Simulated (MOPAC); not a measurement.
# C4H8 (isobutene): PM6-DH2X, part 2 of 2

MOPAC 23.2.5. The steps go on from the part before.

## (3) The doublet cation: a geometry optimisation at PM6-DH2X

Input file job.mop:

```
PM6-DH2X UHF CYCLES=300 CHARGE=1 DISP DOUBLET GNORM=0.05 AUX(PRECISION=9) THREADS=1
C4H8

C     -0.684621 1     1.359302 1    -0.252371 1
C     -0.100022 1     0.179983 1    -0.026559 1
C      0.093083 1    -0.372601 1     1.353242 1
C      0.412420 1    -0.690340 1    -1.134019 1
H     -0.831894 1     1.774322 1    -1.235623 1
H     -1.060290 1     1.999041 1     0.528838 1
H     -0.386322 1    -1.354518 1     1.461102 1
H     -0.327604 1     0.279666 1     2.129264 1
H      1.159102 1    -0.502553 1     1.583086 1
H     -0.109263 1    -1.656549 1    -1.153380 1
H      0.280881 1    -0.232329 1    -2.122771 1
H      1.483642 1    -0.899721 1    -1.014435 1
```

Launch:

```
$ mopac job.mop
```

job.out:

```text
MOPAC v23.2.5
PM6-DH2X CALCULATION RESULTS

 *  PM6-DH2X   - CORRECT DISPERSION, HALOGEN AND HYDROGEN BOND TERMS USING PM6-DH2X
 *  DOUBLET    - SPIN STATE DEFINED AS A DOUBLET
 *  UHF        - UNRESTRICTED HARTREE-FOCK CALCULATION
 *
 *
 *
 *                 CHARGE ON SYSTEM = +1
 *
 *
 *
 *  THREADS=1  - MULTI-THREADING NOT USED
 *  CYCLES=    - DO A MAXIMUM OF 300 STEPS
 *  GNORM      - EXIT WHEN GRADIENT NORM DROPS BELOW 0.050
 *  AUX        - OUTPUT AUXILIARY INFORMATION
 *  DISP       - PRINT DISPERSION AND HYDROGEN BOND ENERGIES
PM6-DH2X UHF CYCLES=300 CHARGE=1 DISP DOUBLET GNORM=0.05 AUX(PRECISION=9) THREADS=1
 C4H8

   ATOM   CHEMICAL          X               Y               Z
  NUMBER   SYMBOL      (ANGSTROMS)     (ANGSTROMS)     (ANGSTROMS)

     1       C         -0.68462100  *   1.35930200  *  -0.25237100  *
     2       C         -0.10002200  *   0.17998300  *  -0.02655900  *
     3       C          0.09308300  *  -0.37260100  *   1.35324200  *
     4       C          0.41242000  *  -0.69034000  *  -1.13401900  *
     5       H         -0.83189400  *   1.77432200  *  -1.23562300  *
     6       H         -1.06029000  *   1.99904100  *   0.52883800  *
     7       H         -0.38632200  *  -1.35451800  *   1.46110200  *
     8       H         -0.32760400  *   0.27966600  *   2.12926400  *
     9       H          1.15910200  *  -0.50255300  *   1.58308600  *
    10       H         -0.10926300  *  -1.65654900  *  -1.15338000  *
    11       H          0.28088100  *  -0.23232900  *  -2.12277100  *
    12       H          1.48364200  *  -0.89972100  *  -1.01443500  *

          CARTESIAN COORDINATES

    NO.       ATOM           X           Y           Z

     1         C         -0.6846      1.3593     -0.2524
     2         C         -0.1000      0.1800     -0.0266
     3         C          0.0931     -0.3726      1.3532
     4         C          0.4124     -0.6903     -1.1340
     5         H         -0.8319      1.7743     -1.2356
     6         H         -1.0603      1.9990      0.5288
     7         H         -0.3863     -1.3545      1.4611
     8         H         -0.3276      0.2797      2.1293
     9         H          1.1591     -0.5026      1.5831
    10         H         -0.1093     -1.6565     -1.1534
    11         H          0.2809     -0.2323     -2.1228
    12         H          1.4836     -0.8997     -1.0144

           Empirical Formula: C4 H8  =    12 atoms

      MOLECULAR POINT GROUP   :   C2v

 DOUBLET STATE CALCULATION

          UHF CALCULATION, NO. OF ALPHA ELECTRONS =   12
                           NO. OF BETA  ELECTRONS =   11

          Geometry optimization using EF

          DIAGONAL MATRIX USED AS START HESSIAN

 CYCLE:     1 TIME:   0.008 TIME LEFT:  2.00D  GRAD.:   207.671 HEAT:  206.4061
 CYCLE:     2 TIME:   0.008 TIME LEFT:  2.00D  GRAD.:    66.313 HEAT:  199.5832
 CYCLE:     3 TIME:   0.000 TIME LEFT:  2.00D  GRAD.:    29.148 HEAT:  198.3555
 CYCLE:     4 TIME:   0.008 TIME LEFT:  2.00D  GRAD.:    33.338 HEAT:  198.2623
 CYCLE:     5 TIME:   0.000 TIME LEFT:  2.00D  GRAD.:    29.987 HEAT:  198.0903
 CYCLE:     6 TIME:   0.008 TIME LEFT:  2.00D  GRAD.:    30.007 HEAT:  198.0392
 CYCLE:     7 TIME:   0.000 TIME LEFT:  2.00D  GRAD.:    26.326 HEAT:  197.9479
 CYCLE:     8 TIME:   0.000 TIME LEFT:  2.00D  GRAD.:    19.331 HEAT:  197.7956
 CYCLE:     9 TIME:   0.008 TIME LEFT:  2.00D  GRAD.:     8.086 HEAT:  197.6848
 CYCLE:    10 TIME:   0.000 TIME LEFT:  2.00D  GRAD.:     6.562 HEAT:  197.6640
 CYCLE:    11 TIME:   0.008 TIME LEFT:  2.00D  GRAD.:     2.627 HEAT:  197.6394
 CYCLE:    12 TIME:   0.000 TIME LEFT:  2.00D  GRAD.:     3.182 HEAT:  197.6267
 CYCLE:    13 TIME:   0.000 TIME LEFT:  2.00D  GRAD.:     3.116 HEAT:  197.6235
 CYCLE:    14 TIME:   0.008 TIME LEFT:  2.00D  GRAD.:     1.089 HEAT:  197.6181
 CYCLE:    15 TIME:   0.000 TIME LEFT:  2.00D  GRAD.:     0.883 HEAT:  197.6168
 CYCLE:    16 TIME:   0.000 TIME LEFT:  2.00D  GRAD.:     0.537 HEAT:  197.6158
 CYCLE:    17 TIME:   0.008 TIME LEFT:  2.00D  GRAD.:     0.449 HEAT:  197.6151
 CYCLE:    18 TIME:   0.000 TIME LEFT:  2.00D  GRAD.:     0.489 HEAT:  197.6147
 CYCLE:    19 TIME:   0.000 TIME LEFT:  2.00D  GRAD.:     0.349 HEAT:  197.6142
 CYCLE:    20 TIME:   0.008 TIME LEFT:  2.00D  GRAD.:     0.231 HEAT:  197.6139
 CYCLE:    21 TIME:   0.000 TIME LEFT:  2.00D  GRAD.:     0.161 HEAT:  197.6139
 CYCLE:    22 TIME:   0.000 TIME LEFT:  2.00D  GRAD.:     0.135 HEAT:  197.6138
 CYCLE:    23 TIME:   0.000 TIME LEFT:  2.00D  GRAD.:     0.148 HEAT:  197.6138
 CYCLE:    24 TIME:   0.008 TIME LEFT:  2.00D  GRAD.:     0.169 HEAT:  197.6137
 CYCLE:    25 TIME:   0.000 TIME LEFT:  2.00D  GRAD.:     0.177 HEAT:  197.6135
 CYCLE:    26 TIME:   0.000 TIME LEFT:  2.00D  GRAD.:     0.139 HEAT:  197.6133
 CYCLE:    27 TIME:   0.008 TIME LEFT:  2.00D  GRAD.:     0.946 HEAT:  197.6137
 CYCLE:    28 TIME:   0.000 TIME LEFT:  2.00D  GRAD.:     1.798 HEAT:  197.6150
 CYCLE:    29 TIME:   0.008 TIME LEFT:  2.00D  GRAD.:     7.194 HEAT:  197.6226
 CYCLE:    30 TIME:   0.008 TIME LEFT:  2.00D  GRAD.:     2.329 HEAT:  197.6079
 CYCLE:    31 TIME:   0.008 TIME LEFT:  2.00D  GRAD.:     2.463 HEAT:  197.6001
 CYCLE:    32 TIME:   0.000 TIME LEFT:  2.00D  GRAD.:     4.390 HEAT:  197.5699
 CYCLE:    33 TIME:   0.008 TIME LEFT:  2.00D  GRAD.:     8.380 HEAT:  197.5076
 CYCLE:    34 TIME:   0.008 TIME LEFT:  2.00D  GRAD.:     6.248 HEAT:  197.4896
 CYCLE:    35 TIME:   0.000 TIME LEFT:  2.00D  GRAD.:     5.276 HEAT:  197.4634
 CYCLE:    36 TIME:   0.000 TIME LEFT:  2.00D  GRAD.:     3.594 HEAT:  197.4361
 CYCLE:    37 TIME:   0.008 TIME LEFT:  2.00D  GRAD.:     6.996 HEAT:  197.3889
 CYCLE:    38 TIME:   0.000 TIME LEFT:  2.00D  GRAD.:     7.615 HEAT:  197.3708
 CYCLE:    39 TIME:   0.000 TIME LEFT:  2.00D  GRAD.:    16.344 HEAT:  197.3690
 CYCLE:    40 TIME:   0.008 TIME LEFT:  2.00D  GRAD.:    13.167 HEAT:  197.3185
 CYCLE:    41 TIME:   0.008 TIME LEFT:  2.00D  GRAD.:     8.434 HEAT:  197.2521
 CYCLE:    42 TIME:   0.000 TIME LEFT:  2.00D  GRAD.:     8.949 HEAT:  197.1664
 CYCLE:    43 TIME:   0.008 TIME LEFT:  2.00D  GRAD.:     7.518 HEAT:  197.1373
 CYCLE:    44 TIME:   0.008 TIME LEFT:  2.00D  GRAD.:     5.749 HEAT:  197.1030
 CYCLE:    45 TIME:   0.000 TIME LEFT:  2.00D  GRAD.:     4.214 HEAT:  197.0554
 CYCLE:    46 TIME:   0.000 TIME LEFT:  2.00D  GRAD.:     2.500 HEAT:  197.0233
 CYCLE:    47 TIME:   0.008 TIME LEFT:  2.00D  GRAD.:     4.280 HEAT:  196.9488
 CYCLE:    48 TIME:   0.000 TIME LEFT:  2.00D  GRAD.:     6.319 HEAT:  196.9008
 CYCLE:    49 TIME:   0.000 TIME LEFT:  2.00D  GRAD.:    18.766 HEAT:  196.8960
 CYCLE:    50 TIME:   0.008 TIME LEFT:  2.00D  GRAD.:     7.711 HEAT:  196.8501
 CYCLE:    51 TIME:   0.008 TIME LEFT:  2.00D  GRAD.:     9.560 HEAT:  196.8117
 CYCLE:    52 TIME:   0.000 TIME LEFT:  2.00D  GRAD.:    11.129 HEAT:  196.7853
 CYCLE:    53 TIME:   0.008 TIME LEFT:  2.00D  GRAD.:    12.287 HEAT:  196.7469
 CYCLE:    54 TIME:   0.000 TIME LEFT:  2.00D  GRAD.:     8.322 HEAT:  196.7456
 CYCLE:    55 TIME:   0.000 TIME LEFT:  2.00D  GRAD.:     4.392 HEAT:  196.6782
 CYCLE:    56 TIME:   0.008 TIME LEFT:  2.00D  GRAD.:     5.952 HEAT:  196.6490
 CYCLE:    57 TIME:   0.000 TIME LEFT:  2.00D  GRAD.:     7.648 HEAT:  196.6163
 CYCLE:    58 TIME:   0.000 TIME LEFT:  2.00D  GRAD.:     9.484 HEAT:  196.5454
 CYCLE:    59 TIME:   0.008 TIME LEFT:  2.00D  GRAD.:    10.241 HEAT:  196.4955
 CYCLE:    60 TIME:   0.000 TIME LEFT:  2.00D  GRAD.:     4.501 HEAT:  196.4009
 CYCLE:    61 TIME:   0.000 TIME LEFT:  2.00D  GRAD.:     2.749 HEAT:  196.3826
 CYCLE:    62 TIME:   0.008 TIME LEFT:  2.00D  GRAD.:     3.251 HEAT:  196.3626
 CYCLE:    63 TIME:   0.000 TIME LEFT:  2.00D  GRAD.:     2.201 HEAT:  196.3429
 CYCLE:    64 TIME:   0.000 TIME LEFT:  2.00D  GRAD.:     1.821 HEAT:  196.3346
 CYCLE:    65 TIME:   0.008 TIME LEFT:  2.00D  GRAD.:     2.246 HEAT:  196.3287
 CYCLE:    66 TIME:   0.000 TIME LEFT:  2.00D  GRAD.:     1.995 HEAT:  196.3235
 CYCLE:    67 TIME:   0.008 TIME LEFT:  2.00D  GRAD.:     2.351 HEAT:  196.3190
 CYCLE:    68 TIME:   0.000 TIME LEFT:  2.00D  GRAD.:     1.523 HEAT:  196.3145
 CYCLE:    69 TIME:   0.000 TIME LEFT:  2.00D  GRAD.:     1.382 HEAT:  196.3088
 CYCLE:    70 TIME:   0.008 TIME LEFT:  2.00D  GRAD.:     0.973 HEAT:  196.3057
 CYCLE:    71 TIME:   0.000 TIME LEFT:  2.00D  GRAD.:     2.534 HEAT:  196.3029
 CYCLE:    72 TIME:   0.000 TIME LEFT:  2.00D  GRAD.:     1.243 HEAT:  196.2990
 CYCLE:    73 TIME:   0.008 TIME LEFT:  2.00D  GRAD.:     1.165 HEAT:  196.3031
 CYCLE:    74 TIME:   0.000 TIME LEFT:  2.00D  GRAD.:     0.490 HEAT:  196.2979
 CYCLE:    75 TIME:   0.008 TIME LEFT:  2.00D  GRAD.:     0.728 HEAT:  196.2956
 CYCLE:    76 TIME:   0.000 TIME LEFT:  2.00D  GRAD.:     0.825 HEAT:  196.2935
 CYCLE:    77 TIME:   0.000 TIME LEFT:  2.00D  GRAD.:     0.488 HEAT:  196.2888
 CYCLE:    78 TIME:   0.008 TIME LEFT:  2.00D  GRAD.:     1.755 HEAT:  196.2890
 CYCLE:    79 TIME:   0.000 TIME LEFT:  2.00D  GRAD.:     0.647 HEAT:  196.2865
 CYCLE:    80 TIME:   0.008 TIME LEFT:  2.00D  GRAD.:     1.207 HEAT:  196.2904
 CYCLE:    81 TIME:   0.000 TIME LEFT:  2.00D  GRAD.:     0.539 HEAT:  196.2865
 CYCLE:    82 TIME:   0.008 TIME LEFT:  2.00D  GRAD.:     1.300 HEAT:  196.2871
 CYCLE:    83 TIME:   0.000 TIME LEFT:  2.00D  GRAD.:     0.539 HEAT:  196.2854
 CYCLE:    84 TIME:   0.008 TIME LEFT:  2.00D  GRAD.:     1.708 HEAT:  196.2865
 CYCLE:    85 TIME:   0.008 TIME LEFT:  2.00D  GRAD.:     2.178 HEAT:  196.2874
 CYCLE:    86 TIME:   0.008 TIME LEFT:  2.00D  GRAD.:     0.818 HEAT:  196.2855
 CYCLE:    87 TIME:   0.000 TIME LEFT:  2.00D  GRAD.:     3.062 HEAT:  196.2904
 CYCLE:    88 TIME:   0.000 TIME LEFT:  2.00D  GRAD.:     0.247 HEAT:  196.2851
 CYCLE:    89 TIME:   0.008 TIME LEFT:  2.00D  GRAD.:     2.197 HEAT:  196.2891
 CYCLE:    90 TIME:   0.000 TIME LEFT:  2.00D  GRAD.:     0.184 HEAT:  196.2841
 CYCLE:    91 TIME:   0.000 TIME LEFT:  2.00D  GRAD.:     0.137 HEAT:  196.2845
 CYCLE:    92 TIME:   0.008 TIME LEFT:  2.00D  GRAD.:     0.523 HEAT:  196.2845
 CYCLE:    93 TIME:   0.000 TIME LEFT:  2.00D  GRAD.:     0.173 HEAT:  196.2843
 CYCLE:    94 TIME:   0.000 TIME LEFT:  2.00D  GRAD.:     0.114 HEAT:  196.2843
 CYCLE:    95 TIME:   0.008 TIME LEFT:  2.00D  GRAD.:     0.046 HEAT:  196.2843

     GRADIENT =  0.04565 IS LESS THAN CUTOFF =  0.05000

 -------------------------------------------------------------------------------
 PM6-DH2X UHF CYCLES=300 CHARGE=1 DISP DOUBLET GNORM=0.05 AUX(PRECISION=9) THREADS=1
 C4H8

     GEOMETRY OPTIMISED USING EIGENVECTOR FOLLOWING (EF).
     SCF FIELD WAS ACHIEVED

                              PM6-DH2X CALCULATION

          FINAL HEAT OF FORMATION =        196.28431 KCAL/MOL =     821.25354 KJ/MOL

          TOTAL ENERGY            =     -13604.96204 KCAL/MOL = ELECTRONIC ENERGY + CORE-CORE REPULSION
          ENERGY OF ATOMS         =      13801.71029 KCAL/MOL
                              SUM =        196.74824 KCAL/MOL
          DISPERSION ENERGY       =         -0.46394 KCAL/MOL
                              SUM =        196.28431 KCAL/MOL = FINAL HEAT OF FORMATION

          TOTAL ENERGY            =       -589.96699 EV
          ELECTRONIC ENERGY       =      -2197.21904 EV
          CORE-CORE REPULSION     =       1607.25205 EV
          COSMO AREA              =        110.27 SQUARE ANGSTROMS
          COSMO VOLUME            =         95.31 CUBIC ANGSTROMS

          GRADIENT NORM           =          0.04565          =       0.01318 PER ATOM
          IONIZATION POTENTIAL    =         16.327588 EV
          ALPHA SOMO LUMO (EV)    =        -16.328 -6.442
          BETA  SOMO LUMO (EV)    =        -18.500 -7.529
          NO. OF ALPHA ELECTRONS  =         12
          NO. OF BETA  ELECTRONS  =         11
          MOLECULAR WEIGHT        =         56.1072         POINT GROUP:  C2

          MOLECULAR DIMENSIONS (Angstroms)

            Atom       Atom       Distance
            H    11    H     8     4.34174
            H     7    H     6     3.85025
            H     9    H     5     2.70574

          SCF CALCULATIONS        =        122

          WALL-CLOCK TIME         =      0.336 SECONDS
          COMPUTATION TIME        =      0.337 SECONDS

   ATOM   CHEMICAL          X               Y               Z
  NUMBER   SYMBOL      (ANGSTROMS)     (ANGSTROMS)     (ANGSTROMS)

     1       C         -0.68444785  *   1.37550512  *  -0.25383891  *
     2       C         -0.06762911  *   0.11611633  *  -0.01474915  *
     3       C          0.07945316  *  -0.36093220  *   1.34978305  *
     4       C          0.40527650  *  -0.67413154  *  -1.13834838  *
     5       H         -1.36851416  *   1.55323240  *  -1.08468429  *
     6       H         -0.51573282  *   2.24926778  *   0.37689032  *
     7       H          0.10462116  *  -1.46827509  *   1.45988430  *
     8       H         -0.68204699  *   0.01027047  *   2.07107769  *
     9       H          1.05180080  *  -0.03592911  *   1.80742901  *
    10       H         -0.36348275  *  -1.41538684  *  -1.48482609  *
    11       H          0.65223839  *  -0.10143045  *  -2.05904943  *
    12       H          1.28865902  *  -1.31608631  *  -0.91945578  *

                             CARTESIAN COORDINATES

   1    C       -0.684447848     1.375505122    -0.253838906
   2    C       -0.067629108     0.116116331    -0.014749153
   3    C        0.079453158    -0.360932200     1.349783051
   4    C        0.405276499    -0.674131540    -1.138348381
   5    H       -1.368514160     1.553232401    -1.084684288
   6    H       -0.515732825     2.249267779     0.376890321
   7    H        0.104621164    -1.468275089     1.459884304
   8    H       -0.682046989     0.010270474     2.071077687
   9    H        1.051800801    -0.035929112     1.807429012
  10    H       -0.363482754    -1.415386845    -1.484826094
  11    H        0.652238391    -0.101430451    -2.059049427
  12    H        1.288659023    -1.316086312    -0.919455781

           Empirical Formula: C4 H8  =    12 atoms

      MOLECULAR POINT GROUP   :   C2

          ALPHA EIGENVALUES
 -35.18625 -30.56762 -30.09986 -24.95761 -21.61268 -21.51827 -20.89683 -19.25607
 -18.93243 -18.65535 -18.56721 -16.32759  -6.44156  -2.39555  -2.12260  -2.01822
  -0.30540  -0.21590  -0.04437   0.05475   0.07384   0.19578   0.97410   1.09146

           BETA EIGENVALUES
 -35.05092 -30.51201 -29.80879 -24.80439 -21.40178 -21.37530 -20.58235 -19.07593
 -18.77593 -18.54916 -18.50022  -7.52858  -5.16958  -2.27820  -1.92636  -1.90864
  -0.26631  -0.15808   0.05990   0.09107   0.13048   0.38894   0.98472   1.10774

              NET ATOMIC CHARGES AND DIPOLE CONTRIBUTIONS

  ATOM NO.   TYPE          CHARGE      No. of ELECS.   s-Pop       p-Pop
    1          C          -0.279382        4.2794     1.18898     3.09040
    2          C           0.597594        3.4024     1.13486     2.26755
    3          C          -0.650932        4.6509     1.09917     3.55176
    4          C          -0.650625        4.6506     1.09916     3.55147
    5          H           0.227919        0.7721     0.77208
    6          H           0.227815        0.7722     0.77219
    7          H           0.248020        0.7520     0.75198
    8          H           0.245037        0.7550     0.75496
    9          H           0.270604        0.7294     0.72940
   10          H           0.270757        0.7292     0.72924
   11          H           0.243638        0.7564     0.75636
   12          H           0.249554        0.7504     0.75045
 DIPOLE           X         Y         Z       TOTAL
 POINT-CHG.    -0.068     0.139    -0.012     0.156
 HYBRID         0.013    -0.026     0.008     0.031
 SUM           -0.055     0.113    -0.004     0.126

          ATOMIC ORBITAL ELECTRON POPULATIONS

     Atom    s        px        py        pz
    1  C   1.18898   0.96716   1.05442   1.06882
    2  C   1.13486   0.53207   0.81629   0.91918
    3  C   1.09917   1.24195   1.24771   1.06211
    4  C   1.09916   1.22900   1.19139   1.13108
    5  H   0.77208
    6  H   0.77219
    7  H   0.75198
    8  H   0.75496
    9  H   0.72940
   10  H   0.72924
   11  H   0.75636
   12  H   0.75045

                    (SZ)    =    0.500000
                    (S**2)  =    0.754093

          ATOMIC ORBITAL SPIN POPULATIONS

    Atom   Total    s     px     py     pz
         Atomic
    1  C  0.8731  0.018  0.436  0.069  0.349
    2  C  0.0958 -0.004  0.083  0.014  0.003
    3  C  0.0205  0.002  0.015 -0.001  0.005
    4  C  0.0205  0.002  0.002  0.014  0.002
    5  H -0.0222 -0.022
    6  H -0.0222 -0.022
    7  H -0.0005 -0.000
    8  H  0.0019  0.002
    9  H  0.0158  0.016
   10  H  0.0160  0.016
   11  H  0.0014  0.001
   12  H -0.0001 -0.000

 *                    *
 * JOB ENDED NORMALLY *
 *                    *

 TOTAL JOB TIME:             0.34 SECONDS

 == MOPAC DONE ==
```

Run time: 0.36 s. Hardware: 1 thread of Arm Neoverse N1, shared host.

Steps, from the record of the run:

| step | energy from the first frame kept (eV) | largest force (eV/Å) |
| --- | --- | --- |
| 0 | 0.0000 | 7.0524 |
| 4 | -0.3606 | 0.8671 |
| 8 | -0.3782 | 0.1694 |
| 12 | -0.3808 | 0.0600 |
| 16 | -0.3812 | 0.0103 |
| 20 | -0.3813 | 0.0034 |
| 24 | -0.3813 | 0.0039 |
| 28 | -0.3809 | 0.1895 |
| 32 | -0.3859 | 0.2207 |
| 36 | -0.3910 | 0.1830 |
| 40 | -0.3970 | 0.1515 |
| 44 | -0.4055 | 0.0888 |
| 48 | -0.4124 | 0.3398 |
| 52 | -0.4189 | 0.2203 |
| 56 | -0.4245 | 0.1423 |
| 60 | -0.4347 | 0.0473 |
| 64 | -0.4370 | 0.0534 |
| 68 | -0.4379 | 0.0250 |
| 72 | -0.4381 | 0.0274 |
| 76 | -0.4387 | 0.0102 |
| 80 | -0.4388 | 0.0100 |
| 84 | -0.4388 | 0.0614 |
| 88 | -0.4387 | 0.0528 |
| 92 | -0.4389 | 0.0044 |
| 94 | -0.4389 | 0.0009 |

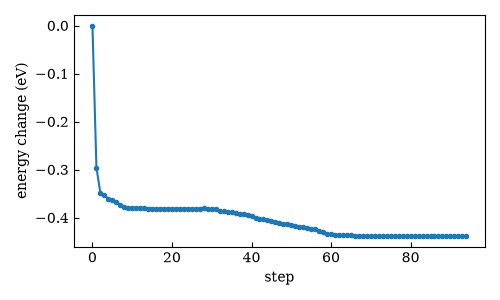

Energy along the run.

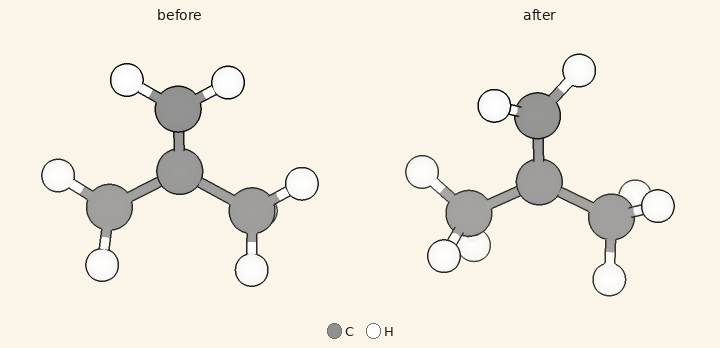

Before and after, at one scale.

After the run. Bond lengths: C1–C2 1.423 Å, C2–C3 1.453 Å, C2–C4 1.453 Å, C1–H5 1.091 Å, C1–H6 1.091 Å, C3–H7 1.113 Å, C3–H8 1.113 Å, C3–H9 1.123 Å, C4–H10 1.123 Å, C4–H11 1.112 Å, C4–H12 1.114 Å. Some angles: C1–C2–C3 119.5°, C1–C2–C4 119.5°, C3–C2–C4 121.0°, C2–C1–H5 123.0°, C2–C1–H6 123.0°, C2–C3–H7 114.9°, C2–C3–H8 115.5°, C2–C3–H9 112.1°, C2–C4–H10 112.0°, C2–C4–H11 115.6°.

## (4) Results

What follows sums up all 2 parts.

At PM6-DH2X:

```
                                                               quantity           value
                               run 1, PM6-DH2X: total energy at the end    -22.00248 Eh
                                         run 1, PM6-DH2X: dipole moment          1.11 D
                                           run 1, PM6-DH2X: HOMO energy        -9.62 eV
                                           run 1, PM6-DH2X: LUMO energy         1.53 eV
                                         run 1, PM6-DH2X: HOMO–LUMO gap        11.15 eV
                                     run 1, PM6-DH2X: dispersion energy    -1.91 kJ/mol
                                     run 1, PM6-DH2X: heat of formation   -5.5 kcal/mol
                                doublet cation: total energy at the end    -21.68089 Eh
                             doublet cation: HOMO energy (over α and β)       -16.33 eV
                             doublet cation: LUMO energy (over α and β)        -7.53 eV
                                      doublet cation: dispersion energy    -1.94 kJ/mol
                                      doublet cation: heat of formation  196.3 kcal/mol
                                                   doublet cation: ⟨S²⟩           0.754
adiabatic ionisation energy (to the doublet cation, no zero-point term)        8.751 eV
```

**Reading.** The adiabatic ionisation energy (to the doublet cation, no zero-point term) is 8.75 eV (202 kcal/mol). The optimisation (run 1, PM6-DH2X) took 75 steps and changed the energy by -0.092 eV. The measured heat of formation at 298 K is -4.2 kcal/mol (Active Thermochemical Tables); the method is off by -1.3 kcal/mol. The optimisation (doublet cation) took 94 steps and changed the energy by -0.439 eV.
